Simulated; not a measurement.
# TiW2C3: what a guessed cell relaxes into, part 2 of 4

Where does this trial cell of TiW2C3 go when cell and atoms are let free?

DFT PBE, scalar-relativistic, plane waves, PAW. Earlier steps stand in the parts before.

**3. Coarse relaxation**

The input, input.yaml:

```yaml
crystal:
  lattice:
    - [-1.72668367, 1.72668367, 7.32569837]
    - [1.72668367, -1.72668367, 7.32569837]
    - [1.72668367, 1.72668367, -7.32569837]
  atoms:
    - { symbol: Ti, position: [0.5, 0.5, 0.0] }
    - { symbol: W, position: [0.83333333, 0.83333333, 0.0] }
    - { symbol: W, position: [0.16666667, 0.16666667, 0.0] }
    - { symbol: C, position: [0.0, 0.0, 0.0] }
    - { symbol: C, position: [0.66666667, 0.66666667, 0.0] }
    - { symbol: C, position: [0.33333333, 0.33333333, 0.0] }
basis:
  ecutwfc: 420
kpoints:
  mp_grid: { grid: [8, 8, 8] }
hamiltonian:
  xc: pbe
scf:
  occupations: { method: gaussian, width: 0.1 }
  lower_state_search: "off"
output:
  forces: true
  stress: true
  eigenvalues: true
relax:
  adjacent_minimum: "off"
  f_tol: 0.04
  max_steps: 70
  cell: { stress_tol: 0.4 }
```

Command:

```
> dft run input.yaml --threads 1 --pin off --max-ram 2560MiB --backend cpu --events-out ev --progress --plain --runs-dir out
```

What it wrote:

```text
Warning: RAYON_NUM_THREADS=1 ignored (pool sized by the plan → 1); use --threads N
basis.fft_grid_basis auto: the FFT boxes are laid along the combinations [[1, 0, 1], [0, 1, 1], [0, 0, 1]] of the cell's own vectors, 3.453, 3.453 and 7.722 Å long. The dense box has 24×24×54 points. Along the cell's own vectors, as sized, it would have 54×54×54, 5.06 times as many. Of the 16 symmetry operations that the crystal satisfies within crystal.symmetry.tolerance (time reversal apart; of a slab, those that keep its plane) the dense box along the cell's own vectors carries 16, and the one as laid loses 12 of those. basis.fft_grid_basis: typed keeps the cell's own vectors: state it where this run's energies or levels are differenced outside the engine with another run's, or held beside a run that keeps those vectors.
Engine: dft, x86_64-unknown-linux-gnu
Pseudopotentials: kind: paw
Pseudopotential: Ti, paw, valence charge 12, recommended cutoff 420 eV (normal), Ti.paw
Pseudopotential: W, paw, valence charge 14, recommended cutoff 420 eV (normal), W.paw
Pseudopotential: C, paw, valence charge 4, recommended cutoff 420 eV (normal), C.paw
Functional definition: PBE
  parameter kappa = 0.804
  parameter beta = 0.06672455060314922
  exchange = pbe_x(kappa = kappa, mu = beta*pi^2/3)
  correlation = pbe_c(beta = beta)
Crystal: 6 atoms, lattice volume = 87.364 Å³
Basis set: ecut = 420 eV, 1689 PW (Γ), FFT grids on a1+a3, a2+a3, a3, exchange–correlation on 48×48×108 points (8 copies of the dense FFT grid, shifted against one another)
Bands: 32, of which v1, the nominal top of the filled ones, is band 26 counted from 1 (25 counted from 0)
Symmetry: 16 space group operations
Space group: I4/mmm (ITA 139), of the structure as read, at distance tolerance 4.4e-5 Å
k-points: 59 of 512
Non-local potential: Ti, projectors of the file, l = 0: 3, l = 1: 2, l = 2: 3, l = 3: 1
Non-local potential: W, projectors of the file, l = 0: 3, l = 1: 2, l = 2: 2, l = 3: 1
Non-local potential: C, projectors of the file, l = 0: 2, l = 1: 2, l = 2: 1
PAW form: soft (Blöchl's): semilocal exchange-correlation on the pseudo side does not see the compensation charge
PAW one-centre angular grid: Ti, 590 points (default); XC on 64 Gauss nodes
PAW one-centre angular grid: W, 590 points (default); XC on 64 Gauss nodes
PAW one-centre angular grid: C, 110 points (default); XC on 64 Gauss nodes
Initial density: superposition of atomic densities (neutral atoms: chi_scale 0, normalization atom), corrected by the library's trained network
Initial wavefunctions: pseudopotential atomic-orbital guess
Functional: x = pbe(κ = 0.804, μ = 0.2195149727645171), c = pbe(β = 0.06672455060314922)
SCF iter   1: F=—  HF=-24017.417759 eV  |F-HF|=—  |Δ(HF+E_count)|=         —  Δρ=6.76e-3  dr2=1.07e-1  ethr=1.77e-3  ⟨swp⟩=5.5  Hψ=16229  notcnv=0
automatic band count: the SCF goes on with 38 bands, as 32 were too few: the levels above may hold too much charge
preconditioner: auto → Kerker (q_TF=auto, 2.502 Å⁻¹)  [metal: Δε(μ)=0.013 eV  Ē_g=6.598 eV  σ=0.100 eV  W_gap=0.07  n_scr=20 (ndim 8)  ℏωp=21.0 eV  f_vac=0.000  D(μ)=3.99/eV (n_scr^D=42)]
SCF iter   2: F=—  HF=-24017.411675 eV  |F-HF|=—  |Δ(HF+E_count)|=   6.08e-3  Δρ=3.61e-3  dr2=3.72e-2  ethr=2.05e-4  ⟨swp⟩=1.0  Hψ=2714  notcnv=0
SCF iter   3: F=—  HF=-24017.408950 eV  |F-HF|=—  |Δ(HF+E_count)|=   2.73e-3  Δρ=5.12e-4  dr2=6.74e-4  ethr=7.15e-5  ⟨swp⟩=1.6  Hψ=2109  notcnv=0
SCF iter   4: F=—  HF=-24017.408820 eV  |F-HF|=—  |Δ(HF+E_count)|=   1.30e-4  Δρ=1.72e-4  dr2=1.15e-4  ethr=1.30e-6  ⟨swp⟩=2.0  Hψ=2850  notcnv=0
SCF iter   5: F=—  HF=-24017.408804 eV  |F-HF|=—  |Δ(HF+E_count)|=   1.62e-5  Δρ=5.17e-5  dr2=5.91e-6  ethr=2.21e-7  ⟨swp⟩=2.2  Hψ=2626  notcnv=0
SCF iter   6: F=—  HF=-24017.408775 eV  |F-HF|=—  |Δ(HF+E_count)|=   2.87e-5  Δρ=1.29e-5  dr2=1.48e-7  ethr=1.14e-8  ⟨swp⟩=2.0  Hψ=2751  notcnv=0
SCF iter   7: F=-24017.408775 eV  HF=-24017.408775 eV  |F-HF|=5.75e-10  |Δ(HF+E_count)|=   4.59e-8  Δρ=2.30e-6  dr2=4.37e-9  ethr=1.92e-10  ⟨swp⟩=8.0  Hψ=7856  notcnv=0
SCF 1 converged in 7 iterations: F = -24017.408775 eV  dr2 = 4.37e-9
relax step   1: F+E_penalty+E_count = -24017.40877504 eV  Δ(F+E_penalty+E_count) = +0.000e0 eV  max|allowed force component| = 3.284e-1 eV/Å  Δτ_max = 0.0000 Å  P = -53.954 GPa  Ω = 87.364 Å³  (7 SCF iters, dr2 threshold 1.00e-7 eV, accepted)
Crystal: 6 atoms, lattice volume = 75.371 Å³
Basis set: ecut = 420 eV, 1491 PW (Γ), FFT grids on a1+a3, a2+a3, a3, exchange–correlation on 48×48×108 points (8 copies of the dense FFT grid, shifted against one another)
Bands: 38, of which v1, the nominal top of the filled ones, is band 26 counted from 1 (25 counted from 0)
Initial density: handed on by an earlier stage of this run
Initial wavefunctions: those handed on with the density
SCF iter   1: F=—  HF=-24021.465275 eV  |F-HF|=—  |Δ(HF+E_count)|=         —  Δρ=3.48e-2  dr2=2.88e0  ethr=3.10e-3  ⟨swp⟩=7.9  Hψ=8847  notcnv=0
preconditioner: auto → Kerker (q_TF=auto, 2.565 Å⁻¹)  [metal: Δε(μ)=0.031 eV  Ē_g=7.682 eV  σ=0.100 eV  W_gap=0.17  n_scr=20 (ndim 8)  ℏωp=22.6 eV  f_vac=0.000  D(μ)=4.38/eV (n_scr^D=42)]
SCF iter   2: F=—  HF=-24021.251301 eV  |F-HF|=—  |Δ(HF+E_count)|=   2.14e-1  Δρ=1.91e-2  dr2=1.08e0  ethr=3.10e-3  ⟨swp⟩=1.0  Hψ=2715  notcnv=0  defer=4
SCF iter   3: F=—  HF=-24021.137595 eV  |F-HF|=—  |Δ(HF+E_count)|=   1.14e-1  Δρ=3.77e-3  dr2=4.24e-2  ethr=2.07e-3  ⟨swp⟩=2.0  Hψ=2893  notcnv=0  defer=57
SCF iter   4: F=—  HF=-24021.131643 eV  |F-HF|=—  |Δ(HF+E_count)|=   5.95e-3  Δρ=1.07e-3  dr2=2.03e-3  ethr=8.15e-5  ⟨swp⟩=1.3  Hψ=2701  notcnv=0  defer=183
SCF iter   5: F=—  HF=-24021.131315 eV  |F-HF|=—  |Δ(HF+E_count)|=   3.28e-4  Δρ=3.50e-4  dr2=1.21e-4  ethr=3.90e-6  ⟨swp⟩=2.1  Hψ=2833  notcnv=0  defer=183
SCF iter   6: F=—  HF=-24021.131267 eV  |F-HF|=—  |Δ(HF+E_count)|=   4.76e-5  Δρ=5.95e-5  dr2=4.14e-6  ethr=2.33e-7  ⟨swp⟩=2.0  Hψ=2785  notcnv=0  defer=183
SCF iter   7: F=-24021.131267 eV  HF=-24021.131267 eV  |F-HF|=7.95e-9  |Δ(HF+E_count)|=   1.60e-8  Δρ=1.36e-5  dr2=1.03e-7  ethr=1.15e-9  ⟨swp⟩=10.2  Hψ=10143  notcnv=0
SCF 2 converged in 7 iterations: F = -24021.131267 eV  dr2 = 1.03e-7
relax step   2: F+E_penalty+E_count = -24021.13126741 eV  Δ(F+E_penalty+E_count) = -3.722e0 eV  max|allowed force component| = 4.191e-1 eV/Å  Δτ_max = 0.0106 Å  P = -42.445 GPa  Ω = 75.371 Å³  energy of the carried Pulay correction = +1.426e-2 eV  (7 SCF iters, dr2 threshold 6.00e-7 eV, accepted)
Crystal: 6 atoms, lattice volume = 64.759 Å³
Basis set: ecut = 420 eV, 1275 PW (Γ), FFT grids on a1+a3, a2+a3, a3, exchange–correlation on 48×48×108 points (8 copies of the dense FFT grid, shifted against one another)
SCF iter   1: F=—  HF=-24023.515815 eV  |F-HF|=—  |Δ(HF+E_count)|=         —  Δρ=3.80e-2  dr2=2.57e0  ethr=3.10e-3  ⟨swp⟩=8.6  Hψ=9435  notcnv=0  defer=4
preconditioner: auto → Kerker (q_TF=auto, 2.630 Å⁻¹)  [metal: Δε(μ)=0.027 eV  Ē_g=8.889 eV  σ=0.100 eV  W_gap=0.15  n_scr=20 (ndim 8)  ℏωp=24.4 eV  f_vac=0.000  D(μ)=3.64/eV (n_scr^D=42)]
SCF iter   2: F=—  HF=-24023.295052 eV  |F-HF|=—  |Δ(HF+E_count)|=   2.21e-1  Δρ=2.12e-2  dr2=9.91e-1  ethr=3.10e-3  ⟨swp⟩=2.0  Hψ=3048  notcnv=0  defer=87
SCF iter   3: F=—  HF=-24023.168296 eV  |F-HF|=—  |Δ(HF+E_count)|=   1.27e-1  Δρ=3.37e-3  dr2=3.61e-2  ethr=1.91e-3  ⟨swp⟩=2.0  Hψ=3037  notcnv=0  defer=168
SCF iter   4: F=—  HF=-24023.163078 eV  |F-HF|=—  |Δ(HF+E_count)|=   5.22e-3  Δρ=7.65e-4  dr2=6.60e-4  ethr=6.95e-5  ⟨swp⟩=1.2  Hψ=2707  notcnv=0  defer=191
SCF iter   5: F=—  HF=-24023.162944 eV  |F-HF|=—  |Δ(HF+E_count)|=   1.34e-4  Δρ=2.61e-4  dr2=6.16e-5  ethr=1.27e-6  ⟨swp⟩=2.1  Hψ=2883  notcnv=0  defer=191
SCF iter   6: F=—  HF=-24023.162935 eV  |F-HF|=—  |Δ(HF+E_count)|=   9.08e-6  Δρ=3.92e-5  dr2=1.21e-6  ethr=1.19e-7  ⟨swp⟩=2.0  Hψ=2757  notcnv=0  defer=191
SCF iter   7: F=-24023.162935 eV  HF=-24023.162935 eV  |F-HF|=4.11e-9  |Δ(HF+E_count)|=   7.13e-8  Δρ=8.79e-6  dr2=3.19e-8  ethr=1.15e-9  ⟨swp⟩=10.3  Hψ=9814  notcnv=0
SCF 3 converged in 7 iterations: F = -24023.162935 eV  dr2 = 3.19e-8
relax step   3: F+E_penalty+E_count = -24023.16293495 eV  Δ(F+E_penalty+E_count) = -2.032e0 eV  max|allowed force component| = 6.245e-1 eV/Å  Δτ_max = 0.0259 Å  P = -13.067 GPa  Ω = 64.759 Å³  energy of the carried Pulay correction = +2.875e-2 eV  (7 SCF iters, dr2 threshold 6.00e-7 eV, accepted)
[... 11 lines left out ...]
relax step   4: F+E_penalty+E_count = -24023.29779926 eV  Δ(F+E_penalty+E_count) = -1.349e-1 eV  max|allowed force component| = 1.895e-1 eV/Å  Δτ_max = 0.0534 Å  P = +7.864 GPa  Ω = 60.697 Å³  energy of the carried Pulay correction = +3.485e-2 eV  (6 SCF iters, dr2 threshold 6.00e-7 eV, accepted)
[... 11 lines left out ...]
relax step   5: F+E_penalty+E_count = -24023.33552945 eV  Δ(F+E_penalty+E_count) = -3.773e-2 eV  max|allowed force component| = 3.745e-2 eV/Å  Δτ_max = 0.0299 Å  P = +2.742 GPa  Ω = 61.679 Å³  energy of the carried Pulay correction = +3.335e-2 eV  (6 SCF iters, dr2 threshold 6.00e-7 eV, accepted)
[... 11 lines left out ...]
relax step   6: F+E_penalty+E_count = -24023.34063781 eV  Δ(F+E_penalty+E_count) = -5.108e-3 eV  max|allowed force component| = 2.211e-2 eV/Å  Δτ_max = 0.0033 Å  P = +0.184 GPa  Ω = 62.164 Å³  energy of the carried Pulay correction = +3.261e-2 eV  (6 SCF iters, dr2 threshold 6.00e-7 eV, accepted)
[... 12 lines left out ...]
relax step   7: F+E_penalty+E_count = -24023.34096605 eV  Δ(F+E_penalty+E_count) = -3.282e-4 eV  max|allowed force component| = 1.296e-2 eV/Å  Δτ_max = 0.0011 Å  P = -0.004 GPa  Ω = 62.207 Å³  energy of the carried Pulay correction = +3.255e-2 eV  (6 SCF iters, dr2 threshold 6.00e-7 eV, accepted)
Basis set: ecut = 420 eV, 1249 PW (Γ), FFT grids on a1+a3, a2+a3, a3, exchange–correlation on 48×48×96 points (8 copies of the dense FFT grid, shifted against one another)
Initial wavefunctions: pseudopotential atomic-orbital guess (no wavefunctions were taken with the density)
iter 1 solved again at ethr=2.29e-7 eV; its pass at ethr=3.10e-3 eV (dr2=1.19e-4 eV) is discarded
SCF iter   1: F=—  HF=-24023.328019 eV  |F-HF|=—  |Δ(HF+E_count)|=         —  Δρ=7.08e-4  dr2=4.52e-5  ethr=2.29e-7  ⟨swp⟩=2.5  Hψ=13947  notcnv=0
preconditioner: auto → Kerker (q_TF=auto, 2.648 Å⁻¹)  [metal: Δε(μ)=0.016 eV  Ē_g=9.188 eV  σ=0.100 eV  W_gap=0.09  n_scr=20 (ndim 8)  ℏωp=24.9 eV  f_vac=0.000  D(μ)=1.89/eV (n_scr^D=12)]
SCF iter   2: F=—  HF=-24023.328066 eV  |F-HF|=—  |Δ(HF+E_count)|=   4.76e-5  Δρ=3.80e-4  dr2=1.20e-5  ethr=8.69e-8  ⟨swp⟩=1.1  Hψ=2284  notcnv=0
SCF iter   3: F=—  HF=-24023.328083 eV  |F-HF|=—  |Δ(HF+E_count)|=   1.70e-5  Δρ=2.30e-5  dr2=9.84e-8  ethr=2.31e-8  ⟨swp⟩=2.7  Hψ=4013  notcnv=0
SCF iter   4: F=—  HF=-24023.328085 eV  |F-HF|=—  |Δ(HF+E_count)|=   2.01e-6  Δρ=3.11e-6  dr2=4.47e-9  ethr=1.89e-10  ⟨swp⟩=2.3  Hψ=3323  notcnv=0
iter 5 did not close the SCF: its close was put off for the readings that it lacked (scf_convergence_deferred on its scf_iter line)
SCF iter   5: F=-24023.328085 eV  HF=-24023.328085 eV  |F-HF|=1.09e-10  |Δ(HF+E_count)|=  3.78e-10  Δρ=4.84e-7  dr2=1.81e-10  ethr=8.60e-12  ⟨swp⟩=2.1  Hψ=3090  notcnv=0
SCF iter   6: F=-24023.328085 eV  HF=-24023.328085 eV  |F-HF|=7.28e-12  |Δ(HF+E_count)|=  1.46e-11  Δρ=1.22e-7  dr2=9.75e-12  ethr=1.00e-12  ⟨swp⟩=2.0  Hψ=6061  notcnv=0
SCF 8 converged in 6 iterations: F = -24023.328085 eV  dr2 = 9.75e-12
relax step   8: F+E_penalty+E_count = -24023.32808539 eV  Δ(F+E_penalty+E_count) = +1.288e-2 eV  max|allowed force component| = 1.325e-2 eV/Å  Δτ_max = 0.0000 Å  P = -0.189 GPa  Ω = 62.207 Å³  stress off target by 2.46e-1 GPa  SCF on the basis re-selected at this cell (its energy is not comparable with the rows above)  (6 SCF iters)
basis re-selected at this cell: Δ(F+E_penalty+E_count) = +1.288e-2 eV, ΔP = -0.185 GPa vs the last step (what re-selecting the basis moved, of the pressure what is left beyond the Pulay correction that the steps carried, after the strain that the cell walked since its last selection, with what the two solves' SCF thresholds leave and, on support functions, any second-order correction that the steps lacked; it is no measure of the basis error at this ecutwfc). The dense FFT grid was sized anew with the basis: this SCF ran on 24×24×48 points, the steps before it on 24×24×54, so part of this shift can come from that change (see relax.cell in the input reference). This SCF's stress stands 2.46e-1 GPa from its target on what of the cell is left free (relax.cell.stress_tol is 4.00e-1 GPa) and its largest allowed force component is 1.32e-2 eV/Å (relax.f_tol is 4.00e-2 eV/Å): within both
SCF converged after 6 iterations
Free energy (F): -24023.328085 eV
Harris-Foulkes:  -24023.328085 eV  (|F-HF|=7.28e-12)
Internal energy: -24023.318648 eV  (E = F + TS)
E sigma→0 (E₀):  -24023.323367 eV
Entropy (-TS):   -0.009437 eV (-1.573 meV/atom)
Fermi energy:    19.786765 eV
--- Per-component energies (eV) ---
  E_band       = -235.228214
  E_kinetic    = 1445.742174
  E_local      = -2103.966312  (includes V_loc(G=0)·N_el)
  E_nonlocal   = 84.945855
  E_hartree    = 780.139163
  E_xc         = -779.582318
  E_vxc        = -783.781345  (∫ρ·V_xc dr)
  E_paw        = -18468.283837  (= ΣΔE_a)
  E_vpaw       = -438.446890  (= ΣTr[D̂ρ^β])
  E_aug_tail   = 0.000050  (compensation charges beyond the density's cutoff)
  E_ewald      = -4982.313423
  E_smearing   = -0.009437  (= −TS)
  E_closure    = 0.000000  (closes the sum)
  Σ components = -24023.328085   (vs F -24023.328085, Δ=0.00e0)
--- Forces (eV/Å), atoms counted from 1 ---
  atom   1  Ti    -0.00000000     0.00000000     0.00000000
  atom   2  W     -0.00000000     0.00000000    -0.00087324
  atom   3  W      0.00000000     0.00000000     0.00087324
  atom   4  C     -0.00000000     0.00000000     0.00000000
  atom   5  C      0.00000000     0.00000000    -0.01324577
  atom   6  C     -0.00000000    -0.00000000     0.01324577
  max |Σ_I F_I| component: 6.94e-18 eV/Å
--- Stress (GPa, compression-positive) ---
       -0.160496      -0.000000       0.000000
       -0.000000      -0.160496       0.000000
        0.000000      -0.000000      -0.246481
  P = ⅓ Tr σ = -0.1892 GPa (-1.892 kbar)
--- Band table (eV; the first three rows and the last of 59) ---
  k-point 0: bands = ["-55.4265", "-55.4129", "-37.5836", "-19.8165", "-19.6250", "-19.6037", "-19.6037", "-19.5449", "-19.5449", "-13.8909", "-13.8042", "-13.8042", "4.7360", "6.6419", "7.5163", "13.4380", "13.4765", "15.0202", "15.6461", "16.9658", "16.9658", "17.2626", "17.2626", "18.3319", "18.3319", "18.7378", "19.1805", "19.1805", "19.2942", "19.4177", "19.9090", "20.2210", "21.1676", "22.7351", "22.7351", "22.7912", "22.7912", "25.7139"]
  k-point 1: bands = ["-55.4217", "-55.4101", "-37.5770", "-19.8036", "-19.6748", "-19.6465", "-19.5904", "-19.5902", "-19.5826", "-13.8829", "-13.8379", "-13.8348", "5.2717", "7.1361", "7.8627", "13.1951", "13.1990", "14.5307", "15.1087", "15.3137", "15.4804", "16.5115", "17.1890", "17.2248", "17.3921", "18.7126", "19.0862", "19.9543", "20.4892", "20.5400", "21.6056", "21.6713", "22.6975", "22.7197", "22.7873", "22.7933", "23.3581", "26.4595"]
  k-point 2: bands = ["-55.4102", "-55.4034", "-37.5608", "-19.7921", "-19.7489", "-19.7415", "-19.6751", "-19.6733", "-19.6062", "-13.9140", "-13.9084", "-13.8660", "6.4471", "7.9538", "8.4685", "12.5448", "12.5834", "13.5323", "14.1455", "14.2589", "14.6279", "15.5800", "16.4028", "16.9219", "17.0929", "20.4071", "20.4357", "20.6379", "20.9799", "21.3777", "21.7872", "22.1153", "22.7784", "22.8577", "23.6756", "23.9016", "24.6837", "26.7438"]
  k-point 58: bands = ["-55.4265", "-55.4129", "-37.5836", "-19.8167", "-19.6244", "-19.6052", "-19.6052", "-19.5433", "-19.5433", "-13.8921", "-13.8043", "-13.8043", "5.2837", "6.0347", "7.2006", "13.9184", "14.7786", "14.9026", "16.0561", "16.0894", "16.5826", "16.5826", "17.7503", "17.7503", "17.8521", "17.8521", "18.4499", "19.6283", "19.8728", "20.4101", "20.4101", "21.3147", "21.9304", "21.9304", "22.4678", "22.4678", "22.8795", "24.4213"]
--- Relaxed structure (7 steps of the walk, 7 accepted, 1 SCFs on fresh bases) ---
  F+E_penalty+E_count = -24023.32808539 eV   max|allowed force component| = 1.325e-2 eV/Å   (the final SCF, on the basis selected at the relaxed cell)
  cell:  # Å, volume = 62.2074 Å³
    - [-1.5450110892448636, 1.5450110892448636, 6.515068034019369]
    - [1.5450110892448636, -1.5450110892448636, 6.515068034019369]
    - [1.5450110892448636, 1.5450110892448636, -6.515068034019369]
  atoms:
    - { symbol: Ti, position: [0.5000000000000001, 0.5000000000000001, 1.2611282945460386e-34] }
    - { symbol: W, position: [0.841514249297356, 0.841514249297356, -1.2307335481575728e-34] }
    - { symbol: W, position: [0.15848575070264415, 0.15848575070264415, -1.1965638990251934e-34] }
    - { symbol: C, position: [1.9671645143032505e-19, 1.9671645143032524e-19, 1.1560578089421289e-34] }
    - { symbol: C, position: [0.6673442827899405, 0.6673442827899405, -2.8376074244886506e-36] }
    - { symbol: C, position: [0.3326557172100597, 0.3326557172100597, 4.0999630859578266e-36] }
```

Run time: 3.4 min. Hardware: 1 thread of Intel Xeon at 2.50GHz (Skylake/Cascade Lake), shared host; peak memory 0.5 GiB.

The steps of the relaxation:

```
step  E - E(step 1) (eV/cell)  largest force component (eV/Å)  pressure (GPa)  volume (Å³)
   1                   0.0000                          0.3284          -53.95        87.36
   2                  -3.7225                          0.4191          -42.45        75.37
   3                  -5.7542                          0.6245          -13.07        64.76
   4                  -5.8890                          0.1895            7.86        60.70
   5                  -5.9268                          0.0375            2.74        61.68
   6                  -5.9319                          0.0221            0.18        62.16
   7                  -5.9322                          0.0130            0.00        62.21
   8                  -5.9193                          0.0132           -0.19        62.21
```

Step 1 is the start. Step 8 repeats the geometry before it on a plane-wave basis chosen anew for that cell, so its energy need not be comparable with the rows above.

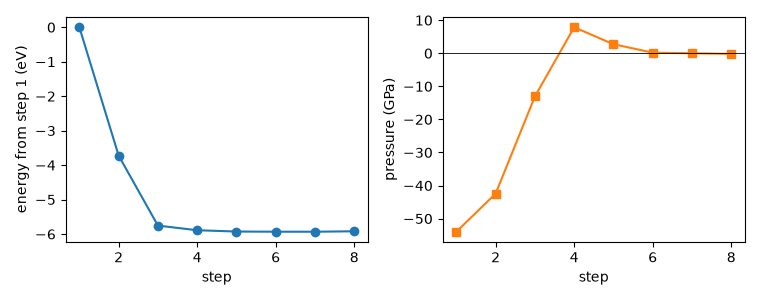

Energy and pressure along the relaxation.

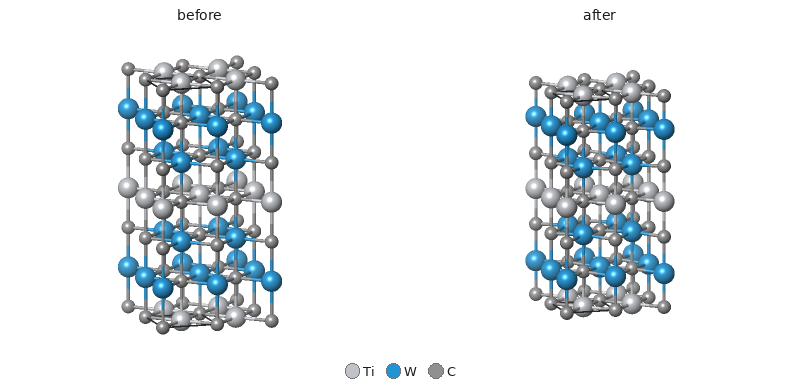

Before and after, at one scale.

Lengths and angles in the start's conventional setting:

|  | before | after | change |
| --- | --- | --- | --- |
| a (Å) | 3.453 | 3.090 | -10.5 % |
| b (Å) | 3.453 | 3.090 | -10.5 % |
| c (Å) | 14.651 | 13.030 | -11.1 % |
| volume (Å³/atom) | 14.56 | 10.37 | -28.8 % |
| shortest distance (Å) | 2.442 | 2.065 | -15.4 % |
| space group (0.01 Å) | I4/mmm | I4/mmm | same |

The run keeps the 16 symmetry operations of the start, so it could not have lowered the symmetry.

**4. Spin check on a coarse mesh**

The input, input.yaml:

```yaml
crystal:
  lattice:
    - [-1.5450110892, 1.5450110892, 6.515068034]
    - [1.5450110892, -1.5450110892, 6.515068034]
    - [1.5450110892, 1.5450110892, -6.515068034]
  atoms:
    - { symbol: Ti, position: [0.5, 0.5, 0.0], spin: 1.0 }
    - { symbol: W, position: [0.8415142493, 0.8415142493, 0.0] }
    - { symbol: W, position: [0.1584857507, 0.1584857507, 0.0] }
    - { symbol: C, position: [0.0, 0.0, 0.0] }
    - { symbol: C, position: [0.6673442828, 0.6673442828, 0.0] }
    - { symbol: C, position: [0.3326557172, 0.3326557172, 0.0] }
basis:
  ecutwfc: 420
kpoints:
  mp_grid: { grid: [8, 8, 8] }
hamiltonian:
  xc: pbe
scf:
  occupations: { method: gaussian, width: 0.1 }
  lower_state_search: "off"
output:
  forces: true
  stress: true
  eigenvalues: true
  populations: true
magnetization:
  spin_polarized: true
```

Command:

```
> dft run input.yaml --threads 1 --pin off --max-ram 2560MiB --backend cpu --events-out ev --progress --plain --runs-dir out
```

What it wrote (excerpt; [...] marks lines left out):

```text
[...]
SCF converged after 16 iterations
Magnetization: 0.0000 μB (26.0000 up, 26.0000 down)
Absolute magnetization: 0.0000 μB (∫|ρ↑−ρ↓|, with the PAW one-centre terms)
Spin contamination: 0.0000 ħ² per cell (⟨S²⟩ above its minimum at these occupations)
[...]
        0.000000      -0.000000      -0.246506
  P = ⅓ Tr σ = -0.1892 GPa (-1.892 kbar)
--- Band table (eV; the first three rows and the last of 118) ---
[...]
--- Löwdin populations: 6 sites ---
  site symbol       q [e]    m [muB]
     0     Ti     11.2497    -0.0000
     1      W     13.0913    -0.0000
     2      W     13.0913    -0.0000
     3      C      4.7609     0.0000
     4      C      4.8122     0.0000
     5      C      4.8122     0.0000
  spilling = 0.003509 (of n_electrons = 52.000000)
```

Wall time 58 s (1 thread of Intel Xeon at 2.50GHz (Skylake/Cascade Lake), shared host); peak memory 0.49 GiB.

By site:

```
atom  Löwdin electrons
 Ti1             11.25
  W2             13.09
  W3             13.09
  C4              4.76
  C5              4.81
  C6              4.81
```

The Löwdin counts miss 0.18 of the 52 electrons, which the atomic orbitals do not span, so they are no charges.

The same cell is solved with trial moments on Ti. The largest site moment that stays is 0.00 μB and the cell's total 0.00 μB. The workflow keeps spin only above 0.25 μB on a site, so the next run goes without spin.

[end of part 2 of 4]
